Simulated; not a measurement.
## Run report: B$_{2}$SiN$_{2}$H$_{8}$, molecular dynamics (part 1 of 2)

System: B$_{2}$SiN$_{2}$H$_{8}$.
Method: RKS r2SCAN/6-31G*.

The geometry comes from this level: PBE0-D4/def2-TZVP.

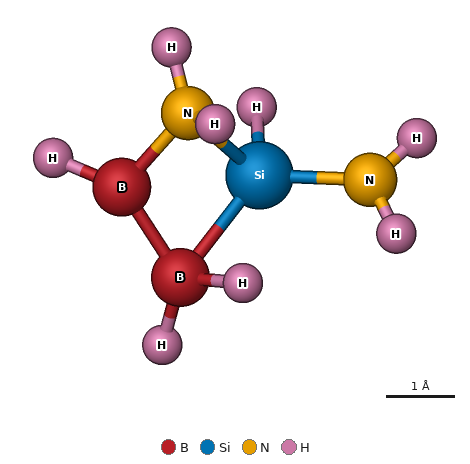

*The starting structure (ball-and-stick view, seen at a tilt).*

Input file:
```yaml
crystal:
  periodic: [false, false, false]
  atoms:
    - {symbol: B, position_ang: [-1.534968, 0.455553, -0.230383]}
    - {symbol: B, position_ang: [-0.415581, 1.007137, -1.263803]}
    - {symbol: Si, position_ang: [0.047697, -0.746038, -0.000258]}
    - {symbol: N, position_ang: [0.472237, -1.198338, 1.586108]}
    - {symbol: N, position_ang: [0.968365, 0.844963, -0.568903]}
    - {symbol: H, position_ang: [-2.679773, 0.167616, -0.407378]}
    - {symbol: H, position_ang: [-1.209019, 0.692617, 0.941005]}
    - {symbol: H, position_ang: [-0.349141, 1.100957, -2.456410]}
    - {symbol: H, position_ang: [0.746068, -1.743292, -0.860868]}
    - {symbol: H, position_ang: [1.134601, -1.927200, 1.788126]}
    - {symbol: H, position_ang: [-0.085669, -0.930468, 2.378449]}
    - {symbol: H, position_ang: [1.809152, 0.802428, -1.129802]}
    - {symbol: H, position_ang: [1.116633, 1.439165, 0.238917]}
basis:
  gaussian: {orbitals: "6-31G*"}
hamiltonian: {xc: {name: r2SCAN}}
md: {timestep: 0.5 fs, n_steps: 20, ensemble: nvt_langevin, temperature: 500, initial_velocities: maxwell_boltzmann, friction: 0.01, seed: 616}
```

Machine: 4 threads of Intel Xeon @ 2.50GHz, 15 GiB of memory available, shared host.

Launched with:
```bash
dft run in.yaml --threads 4 --pin off --events-out ev --progress --plain --max-ram 10444MiB
```

Log:
```
Functional definition: r2SCAN
  name "r2SCAN"
  cite "Furness, Kaplan, Ning, Perdew & Sun, J. Phys. Chem. Lett. 11, 8208 (2020) doi:10.1021/acs.jpclett.0c02405"
  cite "Furness, Kaplan, Ning, Perdew & Sun, J. Phys. Chem. Lett. 11, 9248 (2020) doi:10.1021/acs.jpclett.0c03077"
  parent r2scan
  parameter k0 = 0.174
  parameter k1 = 0.065
  parameter a1 = 4.9479
  exchange = r2scan_x(k0 = k0, k1 = k1, a1 = a1)
  correlation = r2scan_c
1208 factors; their error is unknown
mean field evaluation 1: about -12325.4270 eV, gradient 7.3e1 eV
mean field evaluation 2: about -12312.4343 eV, gradient 1.0e2 eV
mean field evaluation 4: about -12336.8664 eV, gradient 5.7e0 eV
mean field evaluation 8: about -12336.9568 eV, gradient 1.5e-1 eV
mean field evaluation 16: about -12336.8686 eV, gradient 4.9e-4 eV
mean field -12336.86862599 eV, -453.3715597751 hartree, gradient 1.7e-5 eV, S^2 0.000000; 0 other end points of the search recorded, 0 dependent functions left out
the calculation of the forces begins
reference -12336.86863492 eV, -453.3715601035 hartree; 23, 23 occupied and 72, 72 virtual orbitals, 1208 factors
md step     0: t =     0.00 fs  T =   461.5 K  F+E_penalty+E_count = -12336.86862599 eV  E_kin = 0.775560 eV  (29 SCF iters)
these checks for a lower state are left out or cut short: starts, cluster_reference, orbital_swaps, neighbouring_geometries, increment
1208 factors; their error is unknown
mean field -12336.85290861 eV, -453.3709821722 hartree, gradient 1.2e-5 eV, S^2 0.000000; 0 other end points of the search recorded, 0 dependent functions left out
[... from here on the field's lines of each further geometry are left out, up to the last ...]
md step     1: t =     0.50 fs  T =   457.6 K  F+E_penalty+E_count = -12336.85290861 eV  E_kin = 0.768986 eV  (30 SCF iters)
md step     2: t =     1.00 fs  T =   414.6 K  F+E_penalty+E_count = -12336.81521857 eV  E_kin = 0.696605 eV  (31 SCF iters)
md step     3: t =     1.50 fs  T =   401.3 K  F+E_penalty+E_count = -12336.76474999 eV  E_kin = 0.674402 eV  (31 SCF iters)
md step     4: t =     2.00 fs  T =   380.0 K  F+E_penalty+E_count = -12336.71415138 eV  E_kin = 0.638576 eV  (31 SCF iters)
md step     5: t =     2.50 fs  T =   380.4 K  F+E_penalty+E_count = -12336.67205502 eV  E_kin = 0.639165 eV  (31 SCF iters)
md step     6: t =     3.00 fs  T =   347.7 K  F+E_penalty+E_count = -12336.63777844 eV  E_kin = 0.584318 eV  (31 SCF iters)
md step     7: t =     3.50 fs  T =   351.3 K  F+E_penalty+E_count = -12336.60686867 eV  E_kin = 0.590286 eV  (31 SCF iters)
md step     8: t =     4.00 fs  T =   329.1 K  F+E_penalty+E_count = -12336.57667568 eV  E_kin = 0.553019 eV  (31 SCF iters)
md step     9: t =     4.50 fs  T =   325.4 K  F+E_penalty+E_count = -12336.54463920 eV  E_kin = 0.546818 eV  (31 SCF iters)
md step    10: t =     5.00 fs  T =   323.9 K  F+E_penalty+E_count = -12336.50747841 eV  E_kin = 0.544209 eV  (31 SCF iters)
md step    11: t =     5.50 fs  T =   306.4 K  F+E_penalty+E_count = -12336.46580124 eV  E_kin = 0.514896 eV  (31 SCF iters)
md step    12: t =     6.00 fs  T =   286.4 K  F+E_penalty+E_count = -12336.42469891 eV  E_kin = 0.481343 eV  (31 SCF iters)
md step    13: t =     6.50 fs  T =   245.1 K  F+E_penalty+E_count = -12336.39116353 eV  E_kin = 0.411842 eV  (31 SCF iters)
md step    14: t =     7.00 fs  T =   238.2 K  F+E_penalty+E_count = -12336.37076276 eV  E_kin = 0.400234 eV  (31 SCF iters)
md step    15: t =     7.50 fs  T =   231.4 K  F+E_penalty+E_count = -12336.36170910 eV  E_kin = 0.388803 eV  (31 SCF iters)
md step    16: t =     8.00 fs  T =   250.9 K  F+E_penalty+E_count = -12336.35834723 eV  E_kin = 0.421676 eV  (31 SCF iters)
md step    17: t =     8.50 fs  T =   229.8 K  F+E_penalty+E_count = -12336.35385631 eV  E_kin = 0.386112 eV  (31 SCF iters)
md step    18: t =     9.00 fs  T =   231.6 K  F+E_penalty+E_count = -12336.34412445 eV  E_kin = 0.389171 eV  (29 SCF iters)
md step    19: t =     9.50 fs  T =   220.1 K  F+E_penalty+E_count = -12336.32944065 eV  E_kin = 0.369878 eV  (31 SCF iters)
the calculation of the forces begins
reference -12336.31038697 eV, -453.3510448697 hartree; 23, 23 occupied and 72, 72 virtual orbitals, 1208 factors
1208 factors; their error is unknown
mean field evaluation 192: about -12336.3104 eV, gradient 4.8e-2 eV
mean field -12336.31037818 eV, -453.3510445465 hartree, gradient 2.5e-5 eV, S^2 0.000000; 1 other end points of the search recorded, 0 dependent functions left out
the calculation of the forces begins
reference -12336.31038697 eV, -453.3510448697 hartree; 23, 23 occupied and 72, 72 virtual orbitals, 1208 factors
md step    20: t =    10.00 fs  T =   233.2 K  F+E_penalty+E_count = -12336.31037818 eV  E_kin = 0.391859 eV  (30 SCF iters)
```

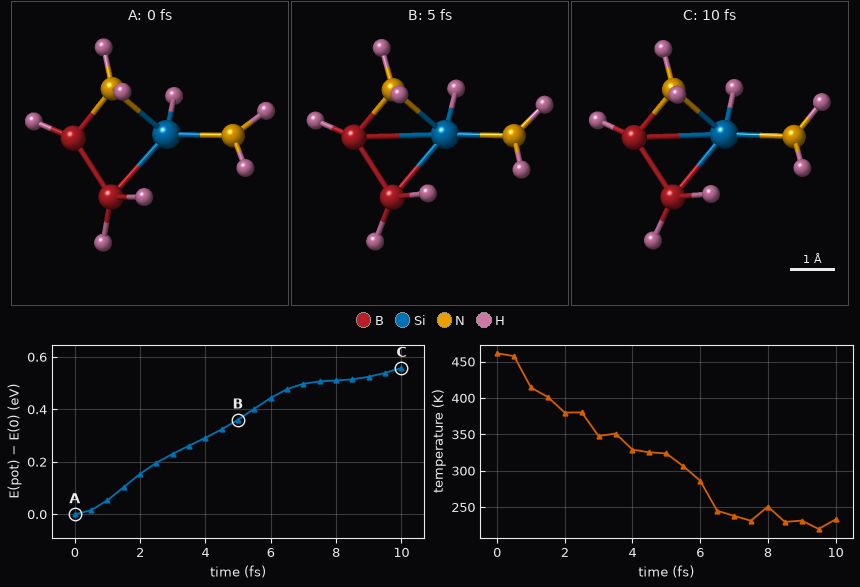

*Frames of the molecular dynamics (ball-and-stick, seen on its broad side) above the curves, on which the letters mark them.*

The trajectory kept here has 21 frames over 10 fs. The temperature starts at 462 K, ranges from 220 to 462 K and averages 254 K over the second half. The potential energy ends 0.558 eV above its first value. After an unweighted best fit of the last frame on the first, the root-mean-square displacement is 0.16 Å, and H6 has moved furthest (0.31 Å).

```
Total energy: -12336.31038697 eV, -453.3510448697 hartree
Atom 0 at    -1.538712     0.409091    -0.158965 Å, force    -0.040029     0.982628    -0.431914 eV/Å
Atom 1 at    -0.437775     0.983642    -1.237707 Å, force    -0.767031    -0.170659    -0.162953 eV/Å
Atom 2 at     0.049228    -0.702596    -0.035301 Å, force     0.760876    -2.120327     1.923677 eV/Å
Atom 3 at     0.487684    -1.245963     1.576831 Å, force     0.306652     0.086218    -0.792233 eV/Å
Atom 4 at     0.921855     0.814464    -0.565151 Å, force     0.286781     2.453844     0.857122 eV/Å
Atom 5 at    -2.680334     0.353389    -0.486345 Å, force    -0.238757    -0.432937     0.458183 eV/Å
Atom 6 at    -1.119480     0.523870     1.032472 Å, force    -0.674302     0.214633    -0.494335 eV/Å
Atom 7 at    -0.371456     0.989169    -2.432035 Å, force    -0.193219     0.168138    -0.126064 eV/Å
Atom 8 at     0.980167    -1.535778    -0.773445 Å, force     0.137211    -0.819151    -0.831684 eV/Å
Atom 9 at     1.416163    -1.568803     1.873245 Å, force    -0.611076     0.112053    -0.389144 eV/Å
Atom 10 at    -0.059921    -0.899070     2.334615 Å, force    -0.283525     0.152374     0.733213 eV/Å
Atom 11 at     1.738229     0.858461    -1.125494 Å, force     1.169383    -0.263564    -0.698883 eV/Å
Atom 12 at     0.992492     1.524425     0.173996 Å, force     0.147037    -0.363249    -0.044985 eV/Å
Dipole moment:     0.964396     0.303204     0.268209 e Å
```

Trajectory as extended XYZ (Å, eV, eV/Å), 21 frames, from step=0 to step=20:
```
13
Properties=species:S:1:pos:R:3:forces:R:3 step=0 time_fs=0.0 energy=-12336.86863 temperature=461.5
B    -1.5350    0.4556   -0.2304   -0.0273   0.0203   0.1129
B    -0.4156    1.0071   -1.2638   -0.2058   0.1181  -0.1377
Si    0.0477   -0.7460   -0.0003   -0.2889  -0.2815  -0.3335
N     0.4722   -1.1983    1.5861    0.1231   0.0476   0.1327
N     0.9684    0.8450   -0.5689    0.0705   0.0843  -0.0555
H    -2.6798    0.1676   -0.4074   -0.0871  -0.0169  -0.0030
H    -1.2090    0.6926    0.9410   -0.0811   0.0841   0.0711
H    -0.3491    1.1010   -2.4564    0.0531  -0.0128  -0.0917
H     0.7461   -1.7433   -0.8609    0.0828  -0.0390  -0.0316
H     1.1346   -1.9272    1.7881    0.1744  -0.1963   0.0696
H    -0.0857   -0.9305    2.3784   -0.1588   0.0321   0.2187
H     1.8092    0.8024   -1.1298    0.2779   0.0003  -0.1536
H     1.1166    1.4392    0.2389    0.0672   0.1597   0.2018
13
Properties=species:S:1:pos:R:3:forces:R:3 step=1 time_fs=0.5 energy=-12336.85291 temperature=457.6
B    -1.5357    0.4534   -0.2250    0.0157   0.0757  -0.0767
B    -0.4151    1.0058   -1.2617   -0.3015   0.0921  -0.1818
Si    0.0476   -0.7427   -0.0017   -0.0882  -0.6055  -0.3658
N     0.4733   -1.2011    1.5863    0.6055  -0.3338  -0.1878
N     0.9651    0.8422   -0.5692   -0.1612   0.3279   0.3386
H    -2.6811    0.1826   -0.4200   -0.0958  -0.0455   0.0647
H    -1.1948    0.6822    0.9403   -0.1265   0.1086   0.1465
H    -0.3475    1.0958   -2.4569    0.0319  -0.0047  -0.0348
H     0.7689   -1.7435   -0.8636   -0.0542   0.1123   0.0770
H     1.1613   -1.9234    1.7891   -0.2559   0.2252   0.0085
H    -0.0882   -0.9262    2.3651   -0.2782   0.0494   0.5400
H     1.7941    0.8044   -1.1322    0.6393  -0.0215  -0.3482
H     1.1090    1.4461    0.2385    0.0690   0.0198   0.0197
13
Properties=species:S:1:pos:R:3:forces:R:3 step=2 time_fs=1.0 energy=-12336.81522 temperature=414.6
B    -1.5365    0.4513   -0.2193    0.0490   0.1306  -0.2621
B    -0.4142    1.0046   -1.2597   -0.4150   0.0628  -0.1893
Si    0.0476   -0.7395   -0.0030    0.0970  -0.9155  -0.3934
N     0.4742   -1.2039    1.5863    1.0164  -0.6436  -0.4228
N     0.9618    0.8394   -0.5697   -0.3565   0.5497   0.6888
H    -2.6826    0.1973   -0.4327   -0.0883  -0.0698   0.1328
H    -1.1820    0.6724    0.9405   -0.1707   0.1306   0.2112
H    -0.3468    1.0911   -2.4561    0.0157   0.0048  -0.0119
H     0.7912   -1.7443   -0.8649   -0.1840   0.2493   0.1688
H     1.1873   -1.9189    1.7904   -0.6623   0.5897  -0.0437
H    -0.0919   -0.9213    2.3532   -0.3454   0.0495   0.7801
H     1.7806    0.8068   -1.1345    0.9651  -0.0384  -0.5253
H     1.1005    1.4519    0.2381    0.0790  -0.0997  -0.1331
13
Properties=species:S:1:pos:R:3:forces:R:3 step=3 time_fs=1.5 energy=-12336.76475 temperature=401.3
B    -1.5372    0.4491   -0.2137    0.0718   0.1852  -0.4487
B    -0.4130    1.0033   -1.2581   -0.5431   0.0359  -0.1934
Si    0.0474   -0.7363   -0.0045    0.2734  -1.2100  -0.3902
N     0.4755   -1.2066    1.5862    1.3138  -0.8472  -0.6090
N     0.9584    0.8366   -0.5704   -0.4659   0.7235   0.9209
H    -2.6841    0.2112   -0.4444   -0.0710  -0.0903   0.1985
H    -1.1699    0.6634    0.9407   -0.2105   0.1511   0.2735
H    -0.3463    1.0871   -2.4554    0.0013   0.0131   0.0058
H     0.8131   -1.7446   -0.8648   -0.3027   0.3649   0.2389
H     1.2114   -1.9133    1.7914   -1.0032   0.8652  -0.0766
H    -0.0959   -0.9154    2.3426   -0.3653   0.0331   0.9488
H     1.7693    0.8089   -1.1378    1.2002  -0.0494  -0.6459
H     1.0914    1.4569    0.2358    0.1012  -0.1751  -0.2228
13
Properties=species:S:1:pos:R:3:forces:R:3 step=4 time_fs=2.0 energy=-12336.71415 temperature=380.0
B    -1.5378    0.4469   -0.2084    0.0657   0.2367  -0.6255
B    -0.4121    1.0017   -1.2571   -0.6651   0.0097  -0.1648
Si    0.0471   -0.7332   -0.0063    0.4475  -1.4862  -0.3491
N     0.4771   -1.2094    1.5863    1.4306  -0.9096  -0.7031
N     0.9548    0.8340   -0.5708   -0.4540   0.8312   0.9665
H    -2.6862    0.2245   -0.4554   -0.0332  -0.1063   0.2647
H    -1.1586    0.6546    0.9412   -0.2484   0.1685   0.3236
H    -0.3462    1.0831   -2.4540   -0.0112   0.0228  -0.0081
H     0.8354   -1.7438   -0.8635   -0.4128   0.4602   0.2913
H     1.2338   -1.9050    1.7918   -1.2552   1.0378  -0.0847
H    -0.1006   -0.9090    2.3351   -0.2946  -0.0223   0.9871
H     1.7607    0.8105   -1.1424    1.2931  -0.0543  -0.6699
H     1.0816    1.4612    0.2312    0.1378  -0.1882  -0.2281
13
Properties=species:S:1:pos:R:3:forces:R:3 step=5 time_fs=2.5 energy=-12336.67205 temperature=380.4
B    -1.5381    0.4443   -0.2033    0.0219   0.2901  -0.7754
B    -0.4114    1.0000   -1.2564   -0.7773  -0.0105  -0.1131
Si    0.0467   -0.7300   -0.0084    0.6121  -1.7417  -0.2679
N     0.4790   -1.2120    1.5863    1.3562  -0.8297  -0.6958
N     0.9513    0.8315   -0.5704   -0.2983   0.8997   0.8322
H    -2.6889    0.2372   -0.4661    0.0307  -0.1188   0.3327
H    -1.1484    0.6462    0.9432   -0.2882   0.1798   0.3443
H    -0.3470    1.0794   -2.4518   -0.0201   0.0324  -0.0420
H     0.8561   -1.7409   -0.8615   -0.5053   0.5271   0.3221
H     1.2543   -1.8921    1.7928   -1.3988   1.0999  -0.0762
H    -0.1057   -0.9026    2.3311   -0.1396  -0.1123   0.8966
H     1.7552    0.8138   -1.1488    1.2235  -0.0561  -0.5764
H     1.0709    1.4651    0.2259    0.1832  -0.1601  -0.1811
13
Properties=species:S:1:pos:R:3:forces:R:3 step=6 time_fs=3.0 energy=-12336.63778 temperature=347.7
B    -1.5382    0.4417   -0.1987   -0.0241   0.3478  -0.8823
B    -0.4106    0.9985   -1.2558   -0.8904  -0.0307  -0.0490
Si    0.0462   -0.7269   -0.0108    0.7630  -1.9716  -0.1549
N     0.4811   -1.2148    1.5863    1.1426  -0.6474  -0.6503
N     0.9479    0.8291   -0.5695   -0.0041   0.9482   0.5583
H    -2.6916    0.2488   -0.4755    0.0998  -0.1296   0.3966
H    -1.1386    0.6370    0.9470   -0.3348   0.1854   0.3253
H    -0.3486    1.0760   -2.4493   -0.0248   0.0428  -0.0874
H     0.8750   -1.7362   -0.8587   -0.5795   0.5675   0.3324
H     1.2721   -1.8758    1.7944   -1.4390   1.0700  -0.0527
H    -0.1103   -0.8960    2.3289    0.0524  -0.2157   0.7459
H     1.7529    0.8177   -1.1564    1.0069  -0.0572  -0.3749
H     1.0597    1.4687    0.2202    0.2321  -0.1096  -0.1071
```

The run behind this (13 atoms in its input) needed 37 s of wall time on 4 threads of Intel Xeon Platinum 8259CL. The machine was shared, and the program was a development build.
